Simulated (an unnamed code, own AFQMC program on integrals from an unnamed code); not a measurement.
# WCH₂ (singlet): AFQMC on the coupled-cluster ladder at distance W1–C2 = 1.835 Å, def2-SVP

Aim: compute WCH₂ (singlet) with auxiliary-field quantum Monte Carlo on the same integrals as coupled cluster, and set the energies side by side.

Method: def2-SVP, frozen cores; program: unnamed code, Gaussian basis, and an in-house AFQMC program on its integrals; all values are calculated.

To be run: CCSD(T) on RHF; CCSDT(Q) on RHF; PBE (unrestricted); r2SCAN (unrestricted); PBE0 (unrestricted); B3LYP (unrestricted); wB97M-V (unrestricted); B2PLYP (unrestricted); Phaseless AFQMC, CISD trial on RHF; Phaseless AFQMC, single-determinant trial on RHF; UHF; CCSD(T) on UHF; CCSDT(Q) on UHF; Phaseless AFQMC, CISD trial on UHF; Phaseless AFQMC, single-determinant trial on UHF.

17 further runs of the same task are left out: 4 for a known fault of the program, 13 that didn't finish.

### Step 1. The geometry

The geometry derives from a PBE0/def2-TZVP stationary point (not a proven minimum). One bond is set to the value named and the two fragments are kept rigid. No spin-orbit coupling is included. Elements past krypton take def2 core potentials.

4 atoms, charge 0, spin multiplicity 1.

Atoms are counted from 1 here; the program's logs count them from 0.

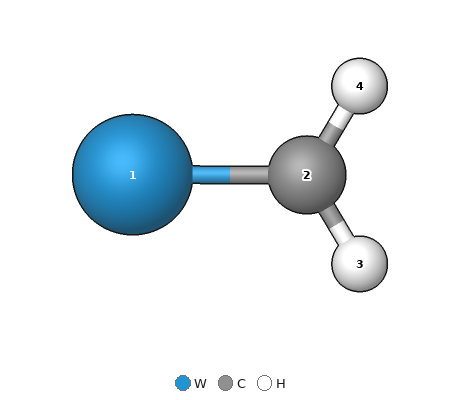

The geometry (tungsten blue, carbon grey, hydrogen white); atoms are numbered from 1 in the order of the file.

### Step 2. CCSD(T) on RHF

in.yaml reads:

```yaml
crystal:
  periodic: [false, false, false]
  atoms:
    - {symbol: W, position_ang: [0.000000, 0.000000, 0.135754]}
    - {symbol: C, position_ang: [0.000000, 0.000000, -1.699551]}
    - {symbol: H, position_ang: [0.000000, -0.938755, -2.254253]}
    - {symbol: H, position_ang: [0.000000, 0.938755, -2.254253]}
basis:
  gaussian: {orbitals: def2-SVP}
magnetization: {spin_polarized: false}
correlation: {method: ccsd_t, electrons: outside_noble_gas, hamiltonian_folder: ham}
```

Launch:

```sh
$ dft run in.yaml --threads 1 --pin off --events-out ev --progress --plain --max-ram 16896MiB --backend cuda --devices 0, --max-vram 18GiB
```

Standard output (excerpt; [...] marks lines left out):

```text
Functional definition: HF
  name "HF"
  cite "Fock, Z. Phys. 61, 126 (1930) doi:10.1007/BF01340294"
  parent pbe
[...]
569 factors; integrals over basis functions are off by at most 1.2e-3 eV
[...]
mean field -2862.04900896 eV, -105.1783611127 hartree, gradient 1.4e-6 eV, S^2 0.000000; 16 other end points of the search recorded, 0 dependent functions left out; unrestricted orbitals would lower it
determinant -2862.04900896 eV, -105.1783611127 hartree, with singles and doubles -2870.30373551 eV, -105.4817167184 hartree
determinant -2862.00589788 eV, -105.1767768099 hartree, with singles and doubles -2870.28874354 eV, -105.4811657735 hartree
determinant -2860.87991886 eV, -105.1353978440 hartree, with singles and doubles -2869.48561148 eV, -105.4516512148 hartree
determinant -2859.63156992 eV, -105.0895218668 hartree, with singles and doubles -2868.01271826 eV, -105.3975233873 hartree
determinant -2858.59398790 eV, -105.0513914309 hartree, with singles and doubles -2866.97603786 eV, -105.3594260851 hartree
determinant -2855.52749558 eV, -104.9386999166 hartree, with singles and doubles -2863.14762391 eV, -105.2187344675 hartree
determinant -2862.04900896 eV, -105.1783611127 hartree, with singles and doubles -2870.31275232 eV, -105.4820480798 hartree
determinant -2862.00589788 eV, -105.1767768099 hartree, with singles and doubles -2870.30091549 eV, -105.4816130843 hartree
5 core orbitals not correlated: weight in the atoms' cores, before any rotation towards them, 0.996 or more for the frozen orbitals, at most 0.002 for the correlated occupied ones
reference -2862.00589788 eV, -105.1767768099 hartree; 6, 6 occupied and 45, 45 virtual orbitals, 569 factors
second order -7.87651218 eV of doubles, -0.00000000 eV of singles
cycle   1  -8.29501291 eV  change    4.7e-6 eV  update   4.2e-6
cycle   2  -8.29500711 eV  change    5.8e-6 eV  update   3.5e-6
perturbative correction -0.47346149 eV, -0.0173993890 hartree
Total energy: -2870.77436649 eV, -105.4990120876 hartree
```

Wall time 19 s (1 × NVIDIA H100 80GB HBM3 with 1 thread of AMD EPYC 7R13 (Zen 3), shared host); peak host memory 1.6 GiB.

From the report: correlation -8.7685 eV; T1 0.028; largest double amplitude 0.11.

This run also writes the integrals to the folder ham.

### Step 3. CCSDT(Q) on RHF

in.yaml, as its differences from that of step 2:

```diff
@@ -10,2 +10,2 @@
 magnetization: {spin_polarized: false}
-correlation: {method: ccsd_t, electrons: outside_noble_gas, hamiltonian_folder: ham}
+correlation: {method: ccsdt_q, electrons: outside_noble_gas}
```

Launched as before.

Standard output (excerpt; [...] marks lines left out):

```text
Functional definition: HF
  name "HF"
  cite "Fock, Z. Phys. 61, 126 (1930) doi:10.1007/BF01340294"
  parent pbe
[...]
1058 factors; integrals over basis functions are off by at most 1.9e-7 eV
[...]
mean field -2862.04904623 eV, -105.1783624824 hartree, gradient 4.2e-8 eV, S^2 0.000000; 15 other end points of the search recorded, 0 dependent functions left out; unrestricted orbitals would lower it
determinant -2862.04904623 eV, -105.1783624824 hartree, with singles and doubles -2870.30378145 eV, -105.4817184066 hartree
determinant -2862.00593534 eV, -105.1767781866 hartree, with singles and doubles -2870.28878956 eV, -105.4811674647 hartree
determinant -2860.87995742 eV, -105.1353992612 hartree, with singles and doubles -2869.48565128 eV, -105.4516526775 hartree
determinant -2859.63161403 eV, -105.0895234875 hartree, with singles and doubles -2868.01276213 eV, -105.3975249995 hartree
[...]
determinant -2855.52753522 eV, -104.9387013732 hartree, with singles and doubles -2863.14767718 eV, -105.2187364251 hartree
determinant -2862.04904623 eV, -105.1783624824 hartree, with singles and doubles -2870.31279923 eV, -105.4820498037 hartree
determinant -2862.00593534 eV, -105.1767781866 hartree, with singles and doubles -2870.30096104 eV, -105.4816147585 hartree
[...]
5 core orbitals not correlated: weight in the atoms' cores, before any rotation towards them, 0.996 or more for the frozen orbitals, at most 0.002 for the correlated occupied ones
reference -2862.00593534 eV, -105.1767781866 hartree; 6, 6 occupied and 45, 45 virtual orbitals, 1058 factors
second order -7.87655704 eV of doubles, -0.00000000 eV of singles
cycle   1  -7.77741896 eV  change    9.9e-2 eV  update   1.4e-1
[...]
cycle  57  -8.83455350 eV  change   -1.8e-7 eV  update   3.8e-7
perturbative correction -0.05294453 eV, -0.0019456755 hartree
Total energy: -2870.89343337 eV, -105.5033877148 hartree
```

It took 11 s on 1 × NVIDIA H100 80GB HBM3 with 1 thread of AMD EPYC 7R13 (Zen 3), shared host; peak host memory 1.6 GiB.

From the report: correlation -8.8875 eV; T1 0.027; largest double amplitude 0.19.

### Step 4. PBE (unrestricted)

in.yaml, as its differences from that of step 3:

```diff
@@ -9,3 +9,4 @@
   gaussian: {orbitals: def2-SVP}
-magnetization: {spin_polarized: false}
-correlation: {method: ccsdt_q, electrons: outside_noble_gas}
+magnetization: {spin_polarized: true, initial_magnetization: 0}
+hamiltonian: {xc: {name: PBE}}
+output: {orbitals: {seedname: orbitals}}
```

Launch:

```sh
$ dft run in.yaml --threads 1 --pin off --events-out ev --progress --plain --max-ram 5632MiB --backend cpu
```

Standard output (excerpt; [...] marks lines left out):

```text
Functional definition: PBE
  name "PBE"
  cite "Perdew, Burke & Ernzerhof, Phys. Rev. Lett. 77, 3865 (1996) doi:10.1103/PhysRevLett.77.3865"
  parent pbe
[...]
581 factors; their error is unknown
[...]
mean field -2888.79428364 eV, -106.1612318286 hartree, gradient 3.0e-6 eV, S^2 1.587362; 30 other end points of the search recorded, 0 dependent functions left out
reference -2888.79431874 eV, -106.1612331184 hartree; 11, 11 occupied and 45, 45 virtual orbitals, 581 factors
Total energy: -2888.79431874 eV, -106.1612331184 hartree
```

Wall time 33 s (1 thread of AMD EPYC 7R13 (Zen 3), shared host); peak memory 1.6 GiB.

From the report: ⟨S²⟩ of the determinant 1.587 (pure singlet: 0.00). The determinant is far from a pure spin state, so its energy mixes those of several spin states (harmless only where they are near-degenerate, as at dissociation).

### Step 5. r2SCAN (unrestricted)

in.yaml, as its differences from that of step 4:

```diff
@@ -10,3 +10,2 @@
 magnetization: {spin_polarized: true, initial_magnetization: 0}
-hamiltonian: {xc: {name: PBE}}
-output: {orbitals: {seedname: orbitals}}
+hamiltonian: {xc: {name: r2SCAN}}
```

Same command.

Standard output (excerpt; [...] marks lines left out):

```text
Functional definition: r2SCAN
  name "r2SCAN"
  cite "Furness, Kaplan, Ning, Perdew & Sun, J. Phys. Chem. Lett. 11, 8208 (2020) doi:10.1021/acs.jpclett.0c02405"
  cite "Furness, Kaplan, Ning, Perdew & Sun, J. Phys. Chem. Lett. 11, 9248 (2020) doi:10.1021/acs.jpclett.0c03077"
  parent r2scan
[...]
581 factors; their error is unknown
[...]
mean field -2889.52673183 eV, -106.1881488032 hartree, gradient 5.9e-6 eV, S^2 1.721796; 30 other end points of the search recorded, 0 dependent functions left out
reference -2889.52675063 eV, -106.1881494942 hartree; 11, 11 occupied and 45, 45 virtual orbitals, 581 factors
Total energy: -2889.52675063 eV, -106.1881494942 hartree
```

Run time: 63 s. Hardware: 1 thread of AMD EPYC 7R13 (Zen 3), shared host; peak memory 1.6 GiB.

From the report: ⟨S²⟩ of the determinant 1.722 (pure singlet: 0.00). The determinant is far from a pure spin state, so its energy mixes those of several spin states (harmless only where they are near-degenerate, as at dissociation).

### Step 6. PBE0 (unrestricted)

in.yaml, as its differences from that of step 5:

```diff
@@ -10,2 +10,3 @@
 magnetization: {spin_polarized: true, initial_magnetization: 0}
-hamiltonian: {xc: {name: r2SCAN}}
+hamiltonian: {xc: {name: PBE0}}
+output: {orbitals: {seedname: orbitals}}
```

The command is unchanged.

Standard output (excerpt; [...] marks lines left out):

```text
Functional definition: PBE0
  name "PBE0"
  cite "Adamo & Barone, J. Chem. Phys. 110, 6158 (1999) doi:10.1063/1.478522"
  cite "Perdew, Burke & Ernzerhof, Phys. Rev. Lett. 77, 3865 (1996) doi:10.1103/PhysRevLett.77.3865"
  parent pbe
[...]
621 factors; their error is unknown
[...]
mean field -2887.44798161 eV, -106.1117561417 hartree, gradient 7.8e-6 eV, S^2 1.631863; 15 other end points of the search recorded, 0 dependent functions left out
reference -2887.44800822 eV, -106.1117571195 hartree; 11, 11 occupied and 45, 45 virtual orbitals, 621 factors
Total energy: -2887.44800822 eV, -106.1117571195 hartree
```

It took 19 s on 1 thread of AMD EPYC 7R13 (Zen 3), shared host; peak memory 1.6 GiB.

From the report: ⟨S²⟩ of the determinant 1.632 (pure singlet: 0.00). The determinant is far from a pure spin state, so its energy mixes those of several spin states (harmless only where they are near-degenerate, as at dissociation).

### Step 7. B3LYP (unrestricted)

in.yaml, as its differences from that of step 6:

```diff
@@ -10,3 +10,2 @@
 magnetization: {spin_polarized: true, initial_magnetization: 0}
-hamiltonian: {xc: {name: PBE0}}
-output: {orbitals: {seedname: orbitals}}
+hamiltonian: {xc: {name: B3LYP}}
```

Launched as before.

Standard output (excerpt; [...] marks lines left out):

```text
Functional definition: B3LYP
  name "B3LYP"
  cite "Stephens, Devlin, Chabalowski & Frisch, J. Phys. Chem. 98, 11623 (1994) doi:10.1021/j100096a001"
  cite "Becke, Phys. Rev. A 38, 3098 (1988) doi:10.1103/PhysRevA.38.3098"
  cite "Lee, Yang & Parr, Phys. Rev. B 37, 785 (1988) doi:10.1103/PhysRevB.37.785"
  cite "Vosko, Wilk & Nusair, Can. J. Phys. 58, 1200 (1980) doi:10.1139/p80-159"
[...]
621 factors; their error is unknown
[...]
mean field -2889.94662288 eV, -106.2035795148 hartree, gradient 2.0e-6 eV, S^2 1.439409; 12 other end points of the search recorded, 0 dependent functions left out
reference -2889.94681462 eV, -106.2035865611 hartree; 11, 11 occupied and 45, 45 virtual orbitals, 621 factors
Total energy: -2889.94681462 eV, -106.2035865611 hartree
```

Run time: 16 s. Hardware: 1 thread of AMD EPYC 7R13 (Zen 3), shared host; peak memory 1.6 GiB.

From the report: ⟨S²⟩ of the determinant 1.439 (pure singlet: 0.00). The determinant is far from a pure spin state, so its energy mixes those of several spin states (harmless only where they are near-degenerate, as at dissociation).

### Step 8. wB97M-V (unrestricted)

in.yaml, as its differences from that of step 7:

```diff
@@ -10,2 +10,3 @@
 magnetization: {spin_polarized: true, initial_magnetization: 0}
-hamiltonian: {xc: {name: B3LYP}}
+hamiltonian: {xc: {name: wB97M-V}}
+output: {orbitals: {seedname: orbitals}}
```

The command is unchanged.

Standard output (excerpt; [...] marks lines left out):

```text
Functional definition: wB97M-V
  name "wB97M-V"
  cite "Mardirossian & Head-Gordon, J. Chem. Phys. 144, 214110 (2016) doi:10.1063/1.4952647"
  cite "Becke, J. Chem. Phys. 107, 8554 (1997) doi:10.1063/1.475007"
  cite "Vydrov & Van Voorhis, J. Chem. Phys. 133, 244103 (2010) doi:10.1063/1.3521275"
  # Of w^i u^j: cxij and so on, Table III.
[...]
  gx(w, u) = 1 - cx + cx01*u + cx10*w
  gss(w, u) = css00 + css04*u^4 + css10*w + css20*w^2 + css43*w^4*u^3
  gos(w, u) = cos00 + cos10*w + (cos20 + cos21*u)*w^2 + (cos60 + cos61*u)*w^6
[...]
      + integral(e_c_pw_mod_opposite_spin*gos(b97_w_opposite, b97_u_opposite)) + vv10(b, c)
596 factors; their error is unknown
146 factors; integrals over basis functions are off by at most 7.2e-4 eV
[...]
mean field -2885.65292932 eV, -106.0457891868 hartree, gradient 9.2e-6 eV, S^2 1.379169; 10 other end points of the search recorded, 0 dependent functions left out
reference -2885.65297047 eV, -106.0457906990 hartree; 11, 11 occupied and 45, 45 virtual orbitals, 596 factors
Total energy: -2885.65297047 eV, -106.0457906990 hartree
```

Wall time 57 s (1 thread of AMD EPYC 7R13 (Zen 3), shared host); peak memory 1.6 GiB.

From the report: ⟨S²⟩ of the determinant 1.379 (pure singlet: 0.00). The determinant is far from a pure spin state, so its energy mixes those of several spin states (harmless only where they are near-degenerate, as at dissociation).

### Step 9. B2PLYP (unrestricted)

in.yaml, as its differences from that of step 8:

```diff
@@ -10,3 +10,3 @@
 magnetization: {spin_polarized: true, initial_magnetization: 0}
-hamiltonian: {xc: {name: wB97M-V}}
-output: {orbitals: {seedname: orbitals}}
+hamiltonian: {xc: {name: B2PLYP}}
+correlation: {electrons: outside_noble_gas}
```

Same command.

Standard output (excerpt; [...] marks lines left out):

```text
Functional definition: B2PLYP
  name "B2PLYP"
  cite "Grimme, J. Chem. Phys. 124, 034108 (2006) doi:10.1063/1.2148954"
  cite "Becke, Phys. Rev. A 38, 3098 (1988) doi:10.1103/PhysRevA.38.3098"
  cite "Lee, Yang & Parr, Phys. Rev. B 37, 785 (1988) doi:10.1103/PhysRevB.37.785"
[...]
569 factors; integrals over basis functions are off by at most 1.2e-3 eV
[...]
mean field -2879.60284986 eV, -105.8234528673 hartree, gradient 2.9e-6 eV, S^2 1.562715; 12 other end points of the search recorded, 0 dependent functions left out
5 core orbitals not correlated: weight in the atoms' cores, before any rotation towards them, 0.998 or more for the frozen orbitals, at most 0.001 for the correlated occupied ones
reference -2879.60297044 eV, -105.8234572986 hartree; 6, 6 occupied and 45, 45 virtual orbitals, 569 factors
second order -9.72374210 eV of doubles, -0.00000000 eV of singles
Total energy: -2882.22838080 eV, -105.9199393500 hartree
```

It took 17 s on 1 thread of AMD EPYC 7R13 (Zen 3), shared host; peak memory 1.6 GiB.

From the report: ⟨S²⟩ of the determinant 1.563 (pure singlet: 0.00). The determinant is far from a pure spin state, so its energy mixes those of several spin states (harmless only where they are near-degenerate, as at dissociation).

### Step 10. Phaseless AFQMC, CISD trial on RHF

It reads the integrals that the CCSD(T) run on this determinant wrote.

Launch:

```sh
$ afqmc ham --method phaseless --trial cisd --walkers 4000 --populations 20 --least-time 60 --time-step 0.005 --steps-per-block 50 --equilibration-blocks 40 --max-blocks 4000 --target-error 0.00021 --factor-cut 1e-05 --seed 3906 --release-times 0.24,0.5,1,1.5 --release-step 0.02 --release-every 3 --taylor-order 6
```

Standard output:

```text
orbitals 51  electrons 6 6  factors 435 of 569
reference energy -105.17677681 Eh
CCSD correlation -0.30483579 Eh in 21 cycles, weight of the determinant in the CISD state 0.8109
energy of the start -105.481620 Eh
 block  time / (1/Eh)  mean weight  energy / Eh
     1     0.250  0.9999  -105.476365
     2     0.500  1.0000  -105.479767
     3     0.750  1.0001  -105.483160
     4     1.000  1.0002  -105.486037
     5     1.250  1.0000  -105.488505
     6     1.500  0.9997  -105.490321
     7     1.750  1.0000  -105.492570
     8     2.000  1.0000  -105.494250
     9     2.250  0.9999  -105.495932
    10     2.500  1.0000  -105.496258
    13     3.250  0.9999  -105.496183
    17     4.250  1.0001  -105.497400
    21     5.250  0.9998  -105.499438
    25     6.250  1.0004  -105.498014
    29     7.250  1.0001  -105.499546
    33     8.250  1.0000  -105.498403
    37     9.250  0.9999  -105.498639
    41    10.250  1.0002  -105.498776
    45    11.250  1.0000  -105.500562
    49    12.250  0.9996  -105.499224
    53    13.250  0.9999  -105.500275
    57    14.250  0.9999  -105.500696
    61    15.250  1.0000  -105.498043
    65    16.250  0.9999  -105.497428
    69    17.250  1.0000  -105.499693
    73    18.250  0.9996  -105.499960
    77    19.250  1.0001  -105.500480
    81    20.250  0.9993  -105.498626
    85    21.250  0.9998  -105.497222
    89    22.250  1.0000  -105.501082
    93    23.250  0.9997  -105.500113
    97    24.250  1.0000  -105.500752
   101    25.250  0.9995  -105.502425
   105    26.250  1.0000  -105.499660
   109    27.250  1.0003  -105.501965
   113    28.250  1.0004  -105.500257
   117    29.250  0.9999  -105.499739
   121    30.250  0.9999  -105.500928
   125    31.250  1.0003  -105.500041
   129    32.250  1.0000  -105.499585
   133    33.250  0.9999  -105.501184
   137    34.250  1.0000  -105.501963
   141    35.250  1.0000  -105.500264
   145    36.250  1.0002  -105.499924
   149    37.250  1.0003  -105.501131
   153    38.250  0.9994  -105.504476
   157    39.250  1.0000  -105.498663
   161    40.250  1.0001  -105.501114
   165    41.250  1.0000  -105.506679
   169    42.250  1.0000  -105.499625
   173    43.250  1.0000  -105.499965
   177    44.250  0.9998  -105.500601
   181    45.250  1.0000  -105.500535
   185    46.250  1.0000  -105.500867
   189    47.250  1.0002  -105.498882
error from the spread of 20 populations
released: time / (1/Eh)  energy / Eh  error  mean overlap
  0.24  -105.500943  0.000253  1.0002
  0.50  -105.501499  0.000206  0.9965
  1.00  -105.502009  0.000215  0.9945
  1.50  -105.503046  0.000284  0.9895
energy -105.500489 +/- 0.000287 Eh
```

Energy -2870.8146 ± 0.0078 eV. Caveats: constraint bias not in the error.

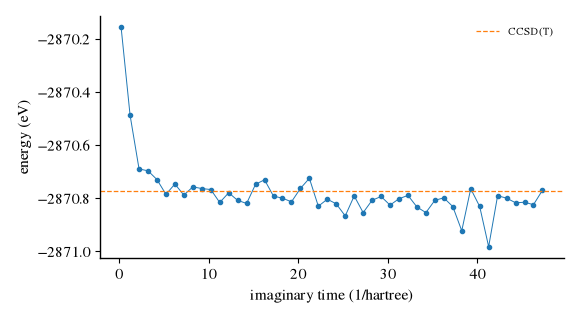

Block energies along the walk.

### Step 11. Phaseless AFQMC, single-determinant trial on RHF

It reads the integrals that the CCSD(T) run on this determinant wrote.

Launch:

```sh
$ afqmc ham --method phaseless --trial hf --walkers 4000 --populations 20 --least-time 40 --time-step 0.005 --steps-per-block 20 --equilibration-blocks 160 --max-blocks 4000 --target-error 0.0010500000000000002 --factor-cut 1e-05 --seed 7715 --taylor-order 6
```

Standard output:

```text
orbitals 51  electrons 6 6  factors 435 of 569
reference energy -105.17677681 Eh
CCSD correlation -0.30483579 Eh in 21 cycles, weight of the determinant in the CISD state 0.8109
energy of the start -105.176777 Eh
 block  time / (1/Eh)  mean weight  energy / Eh
     1     0.100  1.0010  -105.240072
     2     0.200  1.0016  -105.287147
     3     0.300  1.0021  -105.321329
     4     0.400  1.0021  -105.351620
     5     0.500  1.0013  -105.370588
     6     0.600  1.0018  -105.390300
     7     0.700  1.0011  -105.406270
     8     0.800  1.0013  -105.417496
     9     0.900  1.0007  -105.425987
    10     1.000  1.0010  -105.438936
    11     1.100  1.0007  -105.443558
    21     2.100  0.9998  -105.473390
    31     3.100  1.0001  -105.479709
    41     4.100  1.0001  -105.490381
    51     5.100  1.0002  -105.493184
    61     6.100  0.9998  -105.496183
    71     7.100  0.9997  -105.492064
    81     8.100  0.9999  -105.496803
    91     9.100  1.0000  -105.508293
   101    10.100  1.0005  -105.506323
   111    11.100  0.9999  -105.504533
   121    12.100  1.0002  -105.506707
   131    13.100  0.9998  -105.504287
   141    14.100  1.0000  -105.495741
   151    15.100  1.0000  -105.500403
   161    16.100  0.9999  -105.500083
   171    17.100  0.9999  -105.503217
   181    18.100  0.9999  -105.504095
   191    19.100  1.0000  -105.510684
   201    20.100  0.9997  -105.501211
   211    21.100  1.0001  -105.513680
   221    22.100  1.0003  -105.499443
   231    23.100  1.0001  -105.509185
   241    24.100  0.9998  -105.500575
   251    25.100  1.0001  -105.492849
   261    26.100  1.0001  -105.496410
   271    27.100  1.0001  -105.501059
   281    28.100  0.9999  -105.508623
   291    29.100  0.9995  -105.501200
   301    30.100  0.9997  -105.505931
   311    31.100  0.9998  -105.499234
   321    32.100  0.9998  -105.499528
   331    33.100  1.0001  -105.502795
   341    34.100  0.9998  -105.508465
   351    35.100  0.9997  -105.501858
   361    36.100  0.9998  -105.499151
   371    37.100  1.0002  -105.503545
   381    38.100  0.9996  -105.504894
   391    39.100  1.0003  -105.502717
   401    40.100  1.0002  -105.504151
   411    41.100  1.0002  -105.499286
error from the spread of 20 populations
energy -105.502319 +/- 0.001242 Eh
```

Energy -2870.8643 ± 0.0338 eV. Caveats: constraint bias not in the error.

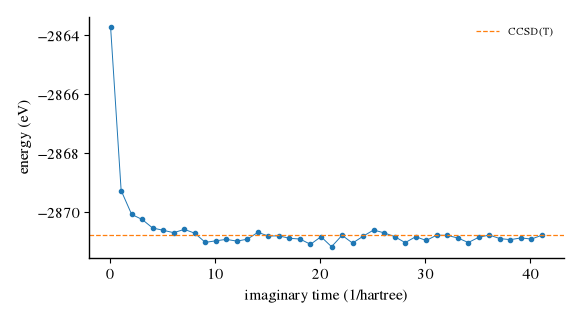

Block energies along the walk.

(Part 1 of 2 ends here.)
